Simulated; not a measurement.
Run report: NiO2, geometry relaxation (part 1 of 2)

The run: geometry relaxation of NiO2 (slab, 3 atoms in the cell). Method and program: DFT PBE+D3(BJ), scalar-relativistic, plane waves, PAW, no spin polarisation.

The structure derives from an entry of the Crystallography Open Database. It belongs to a series of runs on one base structure; here: strain along x -0.020, atoms relaxed. Figures and captions count atoms from 1; the log counts them from 0 in places.

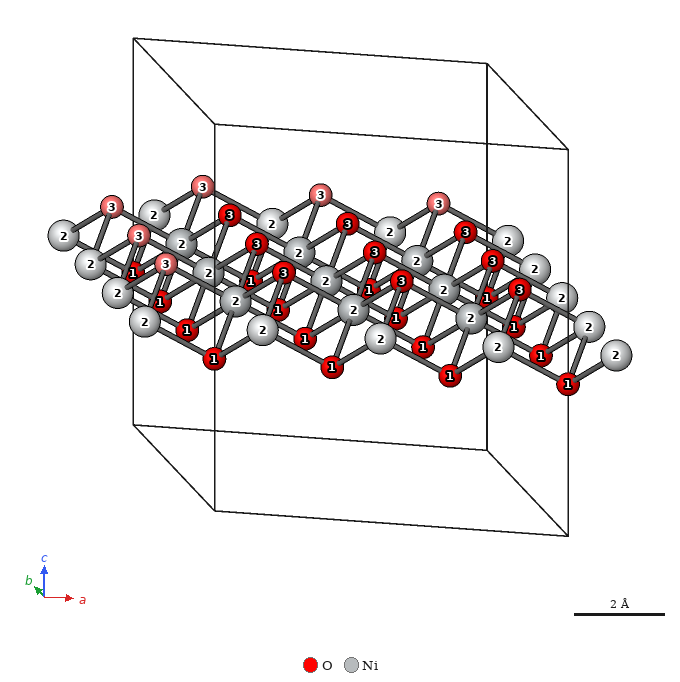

**Figure 1.** The structure as given in the input (ball-and-stick view of the 3 × 3 repeat of the cell, with the vacuum cut short, seen slightly off an axis; neighbours outside the cell are drawn fainter; atoms are numbered from 1 in the order of the input). An atom can appear more than once, as a periodic image. Near neighbours in the periodic cell (some may lie outside the picture): O has 3 Ni at 1.86 to 1.88 Å; Ni has 6 O at 1.86 to 1.88 Å.

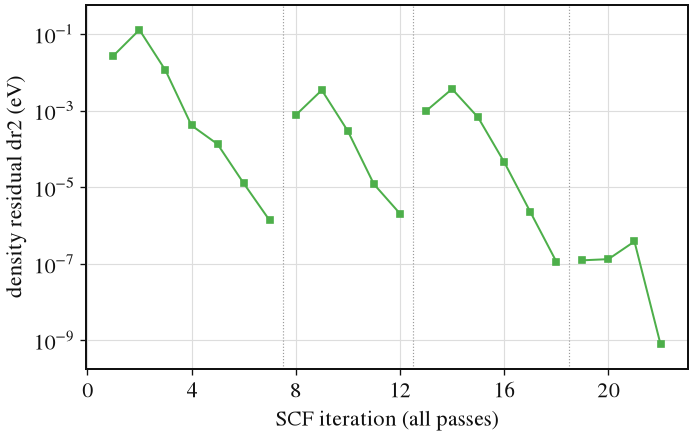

**Figure 2.** Convergence of the self-consistent field: density residual dr2 against the SCF iteration. The dotted lines part the SCF passes of the relaxation: geometry steps, rejected trials and re-solves on a re-selected basis. The passes take 7, 5, 6 and 4 iterations.

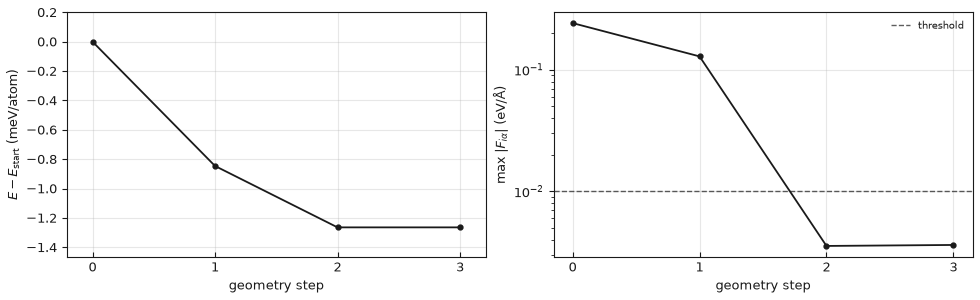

**Figure 3.** Progress of the relaxation, step by step (the first geometry is step 0 here and step 1 in the log). The largest moves, 0.014 Å, are those of O1 and O3. Ni stays in place. The cell stays as it was. Among the contacts that change: Ni2–O3 1.857 → 1.867 Å. The energy falls by 1.3 meV per atom in 3 geometry steps. The largest force component goes from 0.24 to 0.0036 eV/Å. (Atoms are counted from 1 in the order of the input.)

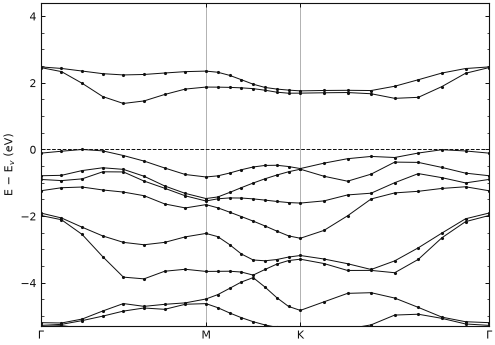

**Figure 4.** Band structure along Γ–M–K–Γ, with energies from the valence-band top. There is a gap of 1.38 eV on this path, indirect, from between Γ and M to between Γ and M.

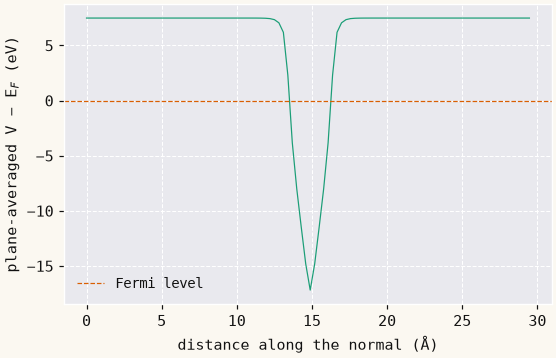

**Figure 5.** Plane average of the electrostatic potential energy of an electron across the cell, from the Fermi level. The vacuum level lies 7.48 eV above the Fermi level.

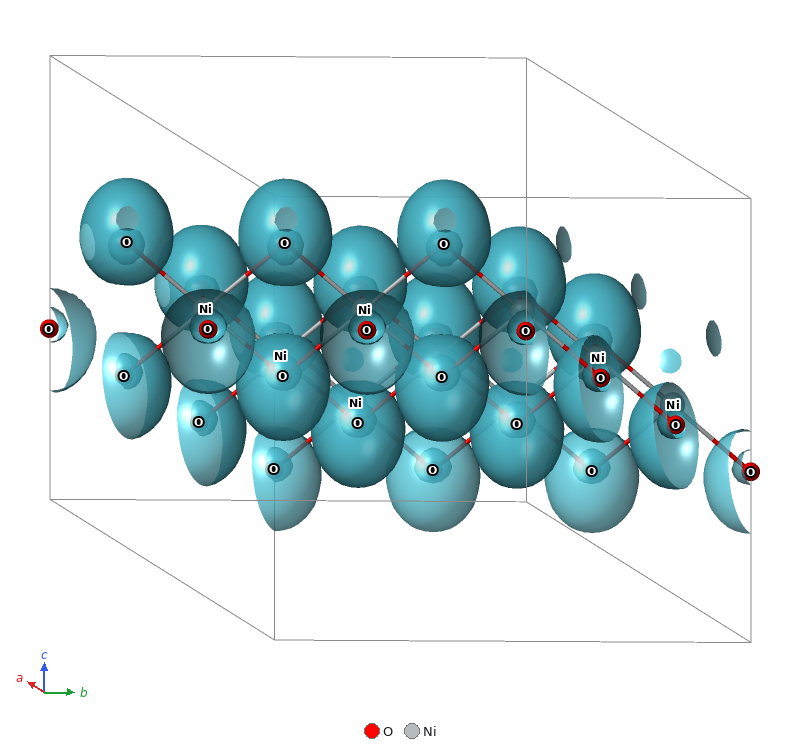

**Figure 6.** Isosurface of the ELF at 0.65 (cyan), seen at an oblique angle. Core shells and regions of very low density are left out. Sticks mark near contacts. Profiles from the grid: Ni–O (1.87 Å): the ELF is about 0.30 at the midpoint. Core electrons are frozen (PAW), so the fields are smoothed inside the atomic spheres.

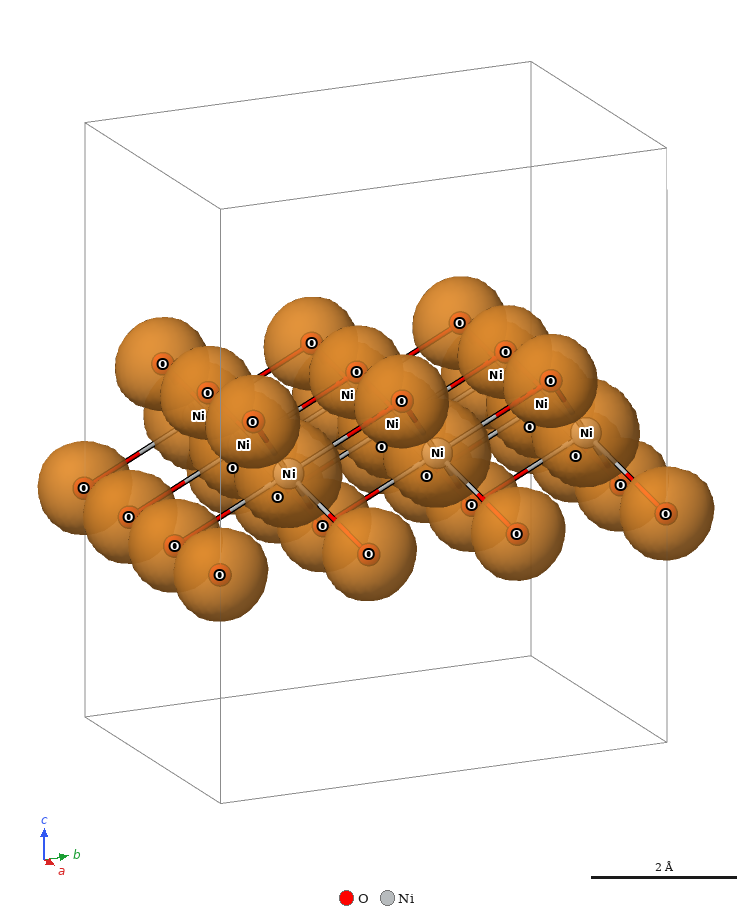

**Figure 7.** Isosurface of the valence pseudo-density at 1.5 e/Å³ (orange), seen slightly off an axis. Sticks mark near contacts. At this value the density breaks into separate islands; it holds about 70 % of the electrons treated as valence (semicore included). It is pinched off along the Ni–O (1.87 Å) contacts. On the grid the lowest density along these lines, outside the cores, is 0.83 e/Å³ (Ni–O, 1.87 Å).

These pictures come from the run below.

The input
```yaml
crystal:
  lattice:
    - [2.7549499691, 0.0, 0.0]
    - [-1.3774749846, 2.4345350213, 0.0]
    - [0.0, 0.0, 29.7663340316]
  atoms:
    - { symbol: O, position: [0.9966341231, 0.9932682464, 0.4682328576] }
    - { symbol: Ni, position: [0.3299656542, 0.6599313085, 0.5] }
    - { symbol: O, position: [0.6632971853, 0.3265943706, 0.5317671424] }
  periodic: [true, true, false]
basis:
  ecutwfc: 420
kpoints:
  mp_grid: { grid: [12, 12, 1] }
  band_path:
    path:
      - [0, 0, 0]
      - [0.5, 0, 0]
      - [0.3333333333333, 0.3333333333333, 0]
      - [0, 0, 0]
    npoints: 8
hamiltonian:
  xc: pbe
  dispersion: d3bj
scf:
  occupations: { method: gaussian, width: 0.02 }
output:
  forces: true
  stress: true
  eigenvalues: true
  write_density: true
  write_potential: true
  elf: true
  volumetric_format: npy
relax:
  adjacent_minimum: "off"
  f_tol: 0.01
  max_steps: 40
```

Command:
```bash
dft run input.yaml --threads 2 --pin off --max-ram 5120MiB --backend cpu --events-out ev --progress --plain --runs-dir out
```

Output
```
Warning: output.stress: scf.convergence.dr2_threshold = 1e-7 eV (the SCF's general default) is looser than the 3e-10 eV advised for a printed stress (1e-10 eV for each atom of the cell: 3). What an SCF threshold leaves in a stress goes as its square root, and in the free energy as the threshold itself, and one threshold admits the most on a small cell: of the crystals measured, under no hybrid functional and no lock of the moments, on runs that ended without the residual-converged pass, on stresses that held no estimate of that error, the worst erred by over 100 MPa in a component at 1e-7 eV an atom and by under 5 at 1e-10. Every solve of this run answers to scf.convergence.dr2_threshold, and the tensor of one is reported: a single SCF on the reported geometry and on this run's grids (its basis.xc_grid and basis.ecutrho_ratio typed), with scf.convergence.dr2_threshold at 3e-10 eV or tighter, prints it and tightens no other solve. Else set scf.convergence.dr2_threshold to 3e-10 eV or tighter. The threshold is an SCF's pass mark: one that does not reach it within its budget of iterations ends unconverged, or closes short of it on a stop that the run arms, and scf.convergence.dr2_threshold's page says what that costs each kind of run
Engine: dft, aarch64-unknown-linux-gnu
Pseudopotentials: kind: paw
Pseudopotential: O, paw, valence charge 6, recommended cutoff 420 eV (normal), O.paw
Pseudopotential: Ni, paw, valence charge 18, recommended cutoff 420 eV (normal), Ni.paw
Functional definition: PBE
  parameter kappa = 0.804
  parameter beta = 0.06672455060314922
  exchange = pbe_x(kappa = kappa, mu = beta*pi^2/3)
  correlation = pbe_c(beta = beta)
Crystal: 3 atoms, lattice volume = 199.643 Å³
Basis set: ecut = 420 eV, 3923 PW (Γ), exchange–correlation on 40×40×400 points (8 copies of the dense FFT grid, shifted against one another)
Bands: 19, of which v1, the nominal top of the filled ones, is band 15 counted from 1 (14 counted from 0)
Symmetry: 4 space group operations
Space group: C2/m (ITA 12), of the structure as read, at distance tolerance 5.8e-5 Å
k-points: 43 of 144
Non-local potential: O, projectors of the file, l = 0: 2, l = 1: 2, l = 2: 1
Non-local potential: Ni, projectors of the file, l = 0: 3, l = 1: 2, l = 2: 3, l = 3: 1
PAW form: soft (Blöchl's): semilocal exchange-correlation on the pseudo side does not see the compensation charge
PAW one-centre angular grid: O, 110 points (default); XC on 64 Gauss nodes
PAW one-centre angular grid: Ni, 590 points (default); XC on 64 Gauss nodes
Initial density: superposition of atomic densities (neutral atoms: chi_scale 0, normalization atom), corrected by the library's trained network
Initial wavefunctions: pseudopotential atomic-orbital guess
Functional: x = pbe(κ = 0.804, μ = 0.2195149727645171), c = pbe(β = 0.06672455060314922)
SCF iter   1: F=—  HF=-6972.060416 eV  |F-HF|=—  |Δ(HF+E_count)|=         —  Δρ=4.92e-3  dr2=2.71e-2  ethr=1.77e-3  ⟨swp⟩=12.1  Hψ=6374  notcnv=0
preconditioner: auto → Resta (q_TF=auto, 1.989 Å⁻¹)  ε∞=2.1  [insulator: Δε(μ)=1.367 eV  Ē_g=12.002 eV  σ=0.020 eV  W_gap=1.00  n_scr=18 (ndim 8)  ℏωp=12.3 eV  f_vac=0.839  D(μ)=0.00/eV (n_scr^D=0)  ε∞_Penn≈2.1  vacuum switching on, ρ_ref=1.0e-2 e/Å³]
SCF iter   2: F=—  HF=-6972.070459 eV  |F-HF|=—  |Δ(HF+E_count)|=   1.00e-2  Δρ=9.42e-3  dr2=1.29e-1  ethr=9.05e-5  ⟨swp⟩=5.2  Hψ=2726  notcnv=0
SCF iter   3: F=—  HF=-6972.057434 eV  |F-HF|=—  |Δ(HF+E_count)|=   1.30e-2  Δρ=2.91e-3  dr2=1.13e-2  ethr=9.05e-5  ⟨swp⟩=3.7  Hψ=1893  notcnv=0
SCF iter   4: F=—  HF=-6972.056310 eV  |F-HF|=—  |Δ(HF+E_count)|=   1.12e-3  Δρ=6.26e-4  dr2=4.10e-4  ethr=3.78e-5  ⟨swp⟩=3.7  Hψ=1523  notcnv=0
SCF iter   5: F=—  HF=-6972.056421 eV  |F-HF|=—  |Δ(HF+E_count)|=   1.11e-4  Δρ=3.16e-4  dr2=1.33e-4  ethr=1.37e-6  ⟨swp⟩=4.8  Hψ=2162  notcnv=0
SCF iter   6: F=—  HF=-6972.056406 eV  |F-HF|=—  |Δ(HF+E_count)|=   1.49e-5  Δρ=1.03e-4  dr2=1.27e-5  ethr=4.44e-7  ⟨swp⟩=2.6  Hψ=1231  notcnv=0
SCF iter   7: F=-6972.056406 eV  HF=-6972.056407 eV  |F-HF|=1.21e-6  |Δ(HF+E_count)|=   8.18e-7  Δρ=3.00e-5  dr2=1.35e-6  ethr=8.33e-9  ⟨swp⟩=21.5  Hψ=10461  notcnv=0
SCF 1 converged in 7 iterations: F = -6972.056406 eV  dr2 = 1.35e-6
  greatest PAW one-centre occupation: 1.000 electrons in one spin orbital (limit 2), on the Ni atom at site 1 (counted from 0), in its partial waves of l = 0
relax step   1: F+E_penalty+E_count = -6972.05640591 eV  Δ(F+E_penalty+E_count) = +0.000e0 eV  max|allowed force component| = 2.422e-1 eV/Å  Δτ_max = 0.0000 Å  (7 SCF iters, dr2 threshold 2.50e-6 eV, accepted)
Initial density: handed on by an earlier stage of this run
Initial wavefunctions: those handed on with the density
iter 1 solved again at ethr=2.56e-6 eV; its pass at ethr=3.10e-3 eV (dr2=7.69e-4 eV) is discarded
```

Timing: the PBE+D3(BJ) relaxation behind this (3 atoms in its input) took 19 s (wall time) on 2 threads of Arm Neoverse V2, with a peak memory of 0.51 GiB. The host was shared, so the time is rough. The program was a development build.
